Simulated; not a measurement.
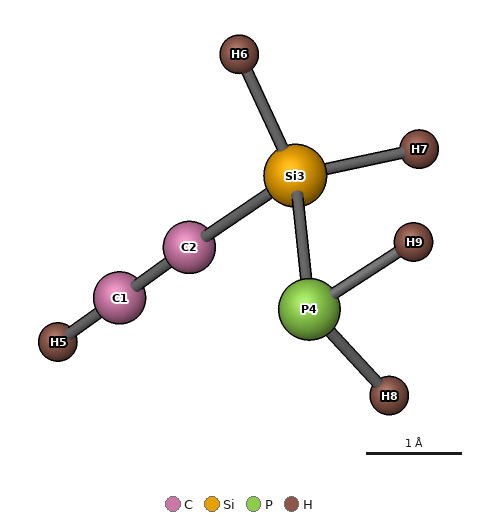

*The starting structure (ball-and-stick view, seen at a tilt; atoms are numbered from 1 in the order of the input).*

Bond lengths as drawn: C–C 1.21 Å, C–H 1.07 Å, C–Si 1.82 Å, H–P 1.42 Å, H–Si 1.48 Å and P–Si 2.25 Å.

Run report: C2H5PSi, molecular dynamics (part 1 of 2)

- system: C2H5PSi
- method: RKS revPBE-d3bj/6-31G*

The geometry comes from this level: PBE0-D4/def2-TZVP. Figures and captions count atoms from 1; the log counts them from 0 in places.

Input:
```yaml
crystal:
  periodic: [false, false, false]
  atoms:
    - {symbol: C, position_ang: [1.406731, 0.999446, -1.872601]}
    - {symbol: C, position_ang: [0.872216, 0.732762, -0.824694]}
    - {symbol: Si, position_ang: [0.037462, 0.290291, 0.734046]}
    - {symbol: P, position_ang: [-1.756875, -0.971916, 0.220328]}
    - {symbol: H, position_ang: [1.881271, 1.239983, -2.796440]}
    - {symbol: H, position_ang: [-0.438355, 1.528338, 1.401252]}
    - {symbol: H, position_ang: [1.015418, -0.393814, 1.617035]}
    - {symbol: H, position_ang: [-0.966892, -2.116395, -0.070621]}
    - {symbol: H, position_ang: [-1.962477, -1.354896, 1.574595]}
basis:
  gaussian: {orbitals: "6-31G*"}
hamiltonian: {xc: {name: revPBE}, dispersion: d3bj}
md: {timestep: 0.5 fs, n_steps: 30, ensemble: nvt_nose_hoover, temperature: 1500, initial_velocities: maxwell_boltzmann, seed: 369}
```

Hardware: 2 threads of Arm Neoverse V1, 23 GiB of memory available, shared host.

Launched with:
```bash
dft run in.yaml --threads 2 --pin off --events-out ev --progress --plain --max-ram 4352MiB
```

The program's output:
```
Functional definition: revPBE
  name "revPBE"
  cite "Zhang & Yang, Phys. Rev. Lett. 80, 890 (1998) doi:10.1103/PhysRevLett.80.890"
  cite "Perdew, Burke & Ernzerhof, Phys. Rev. Lett. 77, 3865 (1996) doi:10.1103/PhysRevLett.77.3865"
  parameter kappa = 1.245
  parameter beta = 0.06672455060314922
  exchange = pbe_x(kappa = kappa, mu = beta*pi^2/3)
  correlation = pbe_c(beta = beta)
962 factors; their error is unknown
mean field evaluation 1: about -19310.2955 eV, gradient 4.1e1 eV
mean field evaluation 2: about -19306.3403 eV, gradient 5.5e1 eV
mean field evaluation 4: about -19314.7854 eV, gradient 9.4e0 eV
mean field evaluation 8: about -19315.0093 eV, gradient 2.9e-1 eV
mean field evaluation 16: about -19314.9488 eV, gradient 1.1e-4 eV
mean field -19314.94875508 eV, -709.8112746069 hartree, gradient 3.4e-5 eV, S^2 0.000000; 0 other end points of the search recorded, 0 dependent functions left out
the calculation of the forces begins
reference -19314.94879916 eV, -709.8112762267 hartree; 23, 23 occupied and 55, 55 virtual orbitals, 962 factors
md step     0: t =     0.00 fs  T =  1500.0 K  F+E_penalty+E_count = -19315.45612938 eV  E_kin = 1.357230 eV  conserved = -19314.09889939 eV  (26 SCF iters)
these checks for a lower state are left out or cut short: starts, cluster_reference, orbital_swaps, neighbouring_geometries, increment
962 factors; their error is unknown
mean field -19314.96255054 eV, -709.8117815804 hartree, gradient 2.0e-5 eV, S^2 0.000000; 0 other end points of the search recorded, 0 dependent functions left out
the calculation of the forces begins
reference -19314.96259471 eV, -709.8117832037 hartree; 23, 23 occupied and 55, 55 virtual orbitals, 962 factors
md step     1: t =     0.50 fs  T =  1514.3 K  F+E_penalty+E_count = -19315.46909763 eV  E_kin = 1.370170 eV  conserved = -19314.09892739 eV  (26 SCF iters, 3 dispersion substeps)
[... from here on the SCF iterations and repeated set-up lines of each step are left out, up to the last step ...]
md step     2: t =     1.00 fs  T =  1496.6 K  F+E_penalty+E_count = -19315.45292414 eV  E_kin = 1.354193 eV  conserved = -19314.09873004 eV  (27 SCF iters, 3 dispersion substeps)
md step     3: t =     1.50 fs  T =  1449.9 K  F+E_penalty+E_count = -19315.41031747 eV  E_kin = 1.311932 eV  conserved = -19314.09838461 eV  (27 SCF iters, 3 dispersion substeps)
md step     4: t =     2.00 fs  T =  1379.9 K  F+E_penalty+E_count = -19315.34649544 eV  E_kin = 1.248534 eV  conserved = -19314.09796225 eV  (27 SCF iters, 3 dispersion substeps)
md step     5: t =     2.50 fs  T =  1293.7 K  F+E_penalty+E_count = -19315.26804763 eV  E_kin = 1.170539 eV  conserved = -19314.09751653 eV  (27 SCF iters, 3 dispersion substeps)
md step     6: t =     3.00 fs  T =  1199.1 K  F+E_penalty+E_count = -19315.18204628 eV  E_kin = 1.084986 eV  conserved = -19314.09708233 eV  (27 SCF iters, 3 dispersion substeps)
md step     7: t =     3.50 fs  T =  1103.9 K  F+E_penalty+E_count = -19315.09543918 eV  E_kin = 0.998803 eV  conserved = -19314.09668160 eV  (28 SCF iters, 3 dispersion substeps)
md step     8: t =     4.00 fs  T =  1015.0 K  F+E_penalty+E_count = -19315.01465753 eV  E_kin = 0.918406 eV  conserved = -19314.09633099 eV  (29 SCF iters, 3 dispersion substeps)
md step     9: t =     4.50 fs  T =   938.8 K  F+E_penalty+E_count = -19314.94533475 eV  E_kin = 0.849413 eV  conserved = -19314.09604672 eV  (29 SCF iters, 3 dispersion substeps)
md step    10: t =     5.00 fs  T =   880.2 K  F+E_penalty+E_count = -19314.89204867 eV  E_kin = 0.796385 eV  conserved = -19314.09584730 eV  (29 SCF iters, 3 dispersion substeps)
md step    11: t =     5.50 fs  T =   842.8 K  F+E_penalty+E_count = -19314.85803902 eV  E_kin = 0.762542 eV  conserved = -19314.09575180 eV  (29 SCF iters, 3 dispersion substeps)
md step    12: t =     6.00 fs  T =   828.3 K  F+E_penalty+E_count = -19314.84490569 eV  E_kin = 0.749468 eV  conserved = -19314.09577765 eV  (29 SCF iters, 3 dispersion substeps)
md step    13: t =     6.50 fs  T =   836.4 K  F+E_penalty+E_count = -19314.85232294 eV  E_kin = 0.756827 eV  conserved = -19314.09593752 eV  (29 SCF iters, 3 dispersion substeps)
md step    14: t =     7.00 fs  T =   864.4 K  F+E_penalty+E_count = -19314.87782823 eV  E_kin = 0.782155 eV  conserved = -19314.09623606 eV  (29 SCF iters, 3 dispersion substeps)
md step    15: t =     7.50 fs  T =   907.1 K  F+E_penalty+E_count = -19314.91675817 eV  E_kin = 0.820800 eV  conserved = -19314.09666473 eV  (29 SCF iters, 3 dispersion substeps)
md step    16: t =     8.00 fs  T =   957.2 K  F+E_penalty+E_count = -19314.96241835 eV  E_kin = 0.866095 eV  conserved = -19314.09719669 eV  (29 SCF iters, 3 dispersion substeps)
md step    17: t =     8.50 fs  T =  1005.6 K  F+E_penalty+E_count = -19315.00657157 eV  E_kin = 0.909858 eV  conserved = -19314.09777950 eV  (29 SCF iters, 3 dispersion substeps)
md step    18: t =     9.00 fs  T =  1042.5 K  F+E_penalty+E_count = -19315.04033088 eV  E_kin = 0.943282 eV  conserved = -19314.09833082 eV  (27 SCF iters, 3 dispersion substeps)
md step    19: t =     9.50 fs  T =  1059.1 K  F+E_penalty+E_count = -19315.05550602 eV  E_kin = 0.958284 eV  conserved = -19314.09874024 eV  (29 SCF iters, 3 dispersion substeps)
md step    20: t =    10.00 fs  T =  1049.1 K  F+E_penalty+E_count = -19315.04634628 eV  E_kin = 0.949232 eV  conserved = -19314.09888390 eV  (29 SCF iters, 3 dispersion substeps)
md step    21: t =    10.50 fs  T =  1011.0 K  F+E_penalty+E_count = -19315.01141701 eV  E_kin = 0.914787 eV  conserved = -19314.09866023 eV  (29 SCF iters, 3 dispersion substeps)
md step    22: t =    11.00 fs  T =   949.7 K  F+E_penalty+E_count = -19314.95505039 eV  E_kin = 0.859299 eV  conserved = -19314.09804343 eV  (29 SCF iters, 3 dispersion substeps)
md step    23: t =    11.50 fs  T =   876.4 K  F+E_penalty+E_count = -19314.88756961 eV  E_kin = 0.792985 eV  conserved = -19314.09713574 eV  (29 SCF iters, 3 dispersion substeps)
md step    24: t =    12.00 fs  T =   807.0 K  F+E_penalty+E_count = -19314.82356691 eV  E_kin = 0.730199 eV  conserved = -19314.09617423 eV  (28 SCF iters, 3 dispersion substeps)
md step    25: t =    12.50 fs  T =   757.9 K  F+E_penalty+E_count = -19314.77820656 eV  E_kin = 0.685807 eV  conserved = -19314.09545876 eV  (29 SCF iters, 3 dispersion substeps)
md step    26: t =    13.00 fs  T =   741.3 K  F+E_penalty+E_count = -19314.76266712 eV  E_kin = 0.670765 eV  conserved = -19314.09522104 eV  (29 SCF iters, 3 dispersion substeps)
md step    27: t =    13.50 fs  T =   761.2 K  F+E_penalty+E_count = -19314.78065777 eV  E_kin = 0.688740 eV  conserved = -19314.09551431 eV  (30 SCF iters, 3 dispersion substeps)
md step    28: t =    14.00 fs  T =   812.6 K  F+E_penalty+E_count = -19314.82759697 eV  E_kin = 0.735299 eV  conserved = -19314.09620317 eV  (29 SCF iters, 3 dispersion substeps)
md step    29: t =    14.50 fs  T =   883.9 K  F+E_penalty+E_count = -19314.89260168 eV  E_kin = 0.799803 eV  conserved = -19314.09705424 eV  (29 SCF iters, 3 dispersion substeps)
these checks for a lower state are left out or cut short: starts, cluster_reference, orbital_swaps, neighbouring_geometries, increment
962 factors; their error is unknown
mean field -19314.46201603 eV, -709.7933872766 hartree, gradient 9.9e-6 eV, S^2 0.000000; 0 other end points of the search recorded, 0 dependent functions left out
the calculation of the forces begins
reference -19314.46206025 eV, -709.7933889016 hartree; 23, 23 occupied and 55, 55 virtual orbitals, 962 factors
962 factors; their error is unknown
mean field evaluation 256: about -19314.5235 eV, gradient 1.3e-1 eV
mean field -19314.46201603 eV, -709.7933872766 hartree, gradient 1.0e-5 eV, S^2 0.000000; 1 other end points of the search recorded, 0 dependent functions left out
the calculation of the forces begins
reference -19314.46206025 eV, -709.7933889015 hartree; 23, 23 occupied and 55, 55 virtual orbitals, 962 factors
md step    30: t =    15.00 fs  T =   960.2 K  F+E_penalty+E_count = -19314.96201406 eV  E_kin = 0.868822 eV  conserved = -19314.09784612 eV  (27 SCF iters, 3 dispersion substeps)
```

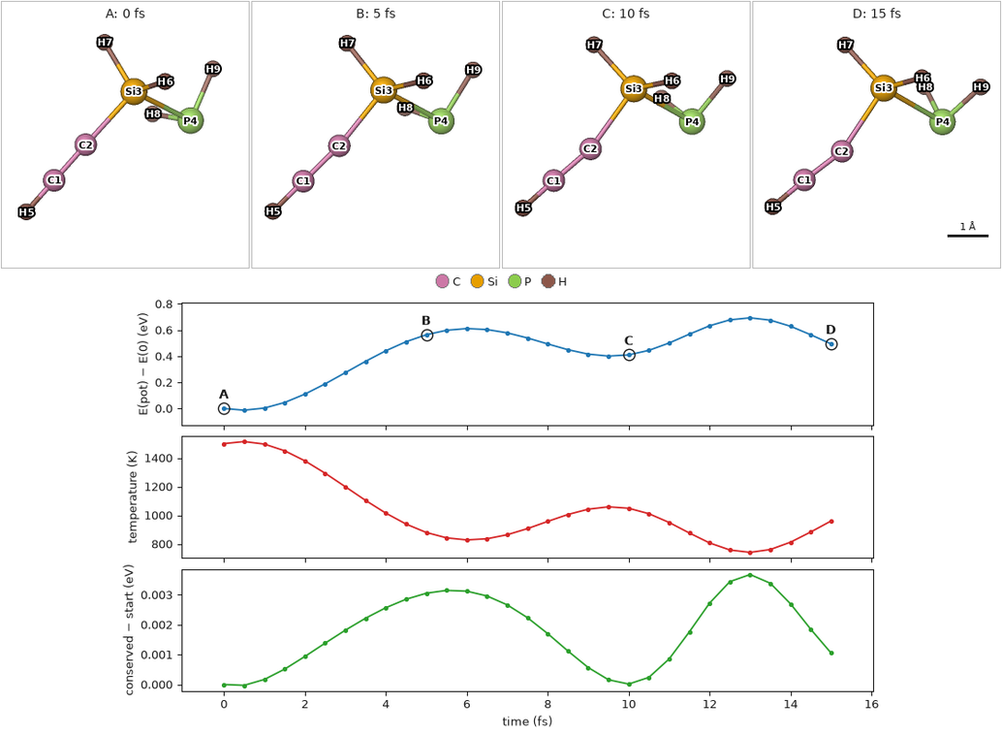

*Frames of the molecular dynamics (ball-and-stick, seen at a tilt) above the curves, on which the letters mark them.*

The trajectory kept here has 31 frames over 15 fs. The temperature starts at 1500 K, ranges from 741 to 1514 K and averages 911 K over the second half. The potential energy ends 0.494 eV above its first value. The conserved quantity stays within 0.0037 eV. After an unweighted best fit of the last frame on the first, the root-mean-square displacement is 0.40 Å, and H8 has moved furthest (0.68 Å).

```
Total energy: -19314.96205828 eV, -709.8117634903 hartree
Atom 0 at     1.436853     0.996457    -1.868082 Å, force     1.893513     0.845198    -2.573812 eV/Å
Atom 1 at     0.716500     0.785413    -0.936006 Å, force    -1.822167    -0.710121     4.247873 eV/Å
Atom 2 at     0.115455     0.275049     0.810331 Å, force    -0.572292    -0.634037    -3.071028 eV/Å
Atom 3 at    -1.767359    -0.997002     0.171326 Å, force     1.422683    -0.352747    -0.393146 eV/Å
Atom 4 at     2.048508     1.316362    -2.686488 Å, force     0.022872    -0.103063    -0.280536 eV/Å
Atom 5 at    -0.554768     1.327947     1.527280 Å, force    -0.191073     1.056336     0.584386 eV/Å
Atom 6 at     1.306154    -0.241126     1.495170 Å, force     0.251603    -0.359867     0.425399 eV/Å
Atom 7 at    -1.264194    -2.265889     0.677446 Å, force    -0.253941     0.242176    -0.058305 eV/Å
Atom 8 at    -2.361092    -0.630321     1.365188 Å, force    -0.751199     0.016126     1.119168 eV/Å
Dipole moment:     0.168643    -0.018076     0.234453 e Å
```

Trajectory as extended XYZ (Å, eV, eV/Å), 23 of the 31 frames kept, from step=0 to step=30:
```
9
Properties=species:S:1:pos:R:3:forces:R:3 step=0 time_fs=0.0 energy=-19315.45613 temperature=1500.0
C     1.4067    0.9994   -1.8726    0.8050   0.3922  -1.6053
C     0.8722    0.7328   -0.8247   -0.8332  -0.4087   1.7119
Si    0.0375    0.2903    0.7340    0.0774   0.0880  -0.1158
P    -1.7569   -0.9719    0.2203   -0.3680   0.1911  -0.2597
H     1.8813    1.2400   -2.7964    0.1719   0.0899  -0.3280
H    -0.4384    1.5283    1.4013   -0.0982   0.2085   0.1527
H     1.0154   -0.3938    1.6170    0.1721  -0.1343   0.2043
H    -0.9669   -2.1164   -0.0706    0.1562  -0.2912  -0.0661
H    -1.9625   -1.3549    1.5746   -0.0831  -0.1354   0.3060
9
Properties=species:S:1:pos:R:3:forces:R:3 step=1 time_fs=0.5 energy=-19315.46910 temperature=1514.3
C     1.4100    1.0000   -1.8765    0.3302   0.1628  -0.6621
C     0.8635    0.7328   -0.8240   -0.3371  -0.1458   0.7887
Si    0.0408    0.2890    0.7369   -0.1657   0.4390   0.0709
P    -1.7575   -0.9732    0.2179   -0.3194   0.2685  -0.1306
H     1.8909    1.2462   -2.7937    0.2003   0.0989  -0.3943
H    -0.4610    1.5464    1.4149    0.0961  -0.2120  -0.0564
H     1.0360   -0.3904    1.6075    0.1211  -0.1105   0.2086
H    -0.9673   -2.1215   -0.0597    0.1275  -0.3121   0.0159
H    -1.9799   -1.3085    1.5888   -0.0529  -0.1888   0.1592
9
Properties=species:S:1:pos:R:3:forces:R:3 step=3 time_fs=1.5 energy=-19315.41032 temperature=1449.9
C     1.4168    1.0012   -1.8846   -0.5501  -0.2392   1.0069
C     0.8458    0.7328   -0.8224    0.6472   0.3524  -0.9651
Si    0.0474    0.2866    0.7427   -0.5601   0.9335   0.3818
P    -1.7587   -0.9758    0.2132   -0.2283   0.3728   0.2156
H     1.9118    1.2594   -2.7911    0.1950   0.0874  -0.4076
H    -0.5052    1.5802    1.4414    0.4312  -0.8634  -0.3785
H     1.0778   -0.3843    1.5898   -0.0097  -0.0469   0.1935
H    -0.9673   -2.1340   -0.0375    0.0431  -0.3028   0.1793
H    -2.0150   -1.2171    1.6180    0.0318  -0.2939  -0.2259
9
Properties=species:S:1:pos:R:3:forces:R:3 step=4 time_fs=2.0 energy=-19315.34650 temperature=1379.9
C     1.4200    1.0017   -1.8884   -0.9099  -0.3906   1.6574
C     0.8371    0.7329   -0.8218    1.0949   0.5693  -1.7256
Si    0.0507    0.2855    0.7456   -0.7059   1.0831   0.4957
P    -1.7594   -0.9771    0.2108   -0.1836   0.4093   0.4063
H     1.9229    1.2664   -2.7913    0.1518   0.0614  -0.3418
H    -0.5259    1.5944    1.4535    0.5662  -1.0937  -0.4914
H     1.0987   -0.3815    1.5817   -0.0852  -0.0106   0.1777
H    -0.9671   -2.1414   -0.0258   -0.0098  -0.2752   0.2563
H    -2.0325   -1.1725    1.6320    0.0814  -0.3530  -0.4346
9
Properties=species:S:1:pos:R:3:forces:R:3 step=5 time_fs=2.5 energy=-19315.26805 temperature=1293.7
C     1.4231    1.0022   -1.8919   -1.1995  -0.5022   2.1638
C     0.8287    0.7331   -0.8216    1.4942   0.7570  -2.3789
Si    0.0539    0.2846    0.7486   -0.8185   1.1791   0.5787
P    -1.7600   -0.9783    0.2084   -0.1377   0.4397   0.5924
H     1.9344    1.2735   -2.7923    0.0813   0.0212  -0.2307
H    -0.5452    1.6059    1.4643    0.6796  -1.2673  -0.5761
H     1.1195   -0.3787    1.5740   -0.1639   0.0261   0.1588
H    -0.9669   -2.1494   -0.0136   -0.0675  -0.2353   0.3276
H    -2.0498   -1.1286    1.6450    0.1320  -0.4182  -0.6358
```

Run time: the run behind this (9 atoms in its input) took 41 s of wall time on 2 threads of Arm Neoverse V1. The machine was shared with other jobs. The program was a development build.
